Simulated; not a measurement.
# K₂CoF₄: which moments are parallel?

K₂CoF₄ (space group I4/mmm, No. 139). Collinear spins, PBEsol+U. Arrows show the moments; their direction in space is only a way to draw them. Other atoms are drawn small. Thin lines mark a cell that repeats in the calculation.

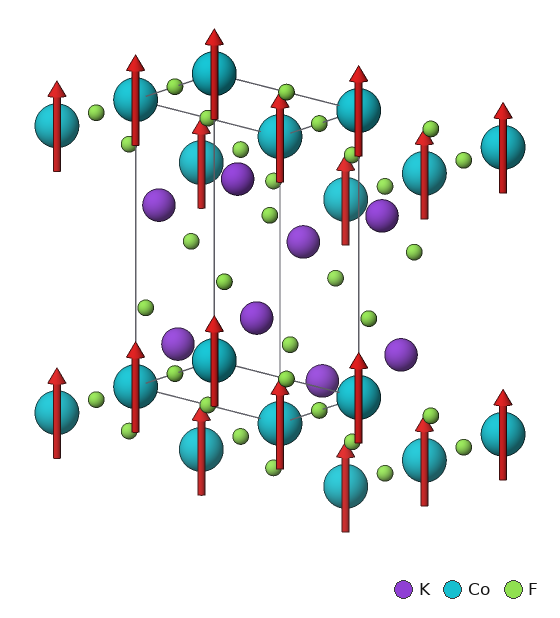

The Co atoms carry 2.60 μB each, as the program attributes them to the atoms. The cell that ran holds one such atom, so the moments of all Co atoms are parallel by construction. Whether this order is the lowest in energy takes runs of other orders to tell.

Cost of the run (SCF, PBEsol+U, spin-polarised, K2CoF4, 7 atoms, k-mesh 10×10×10, cutoff 420 eV): 13 min of wall time on 4 threads of Arm Neoverse N1, shared host.
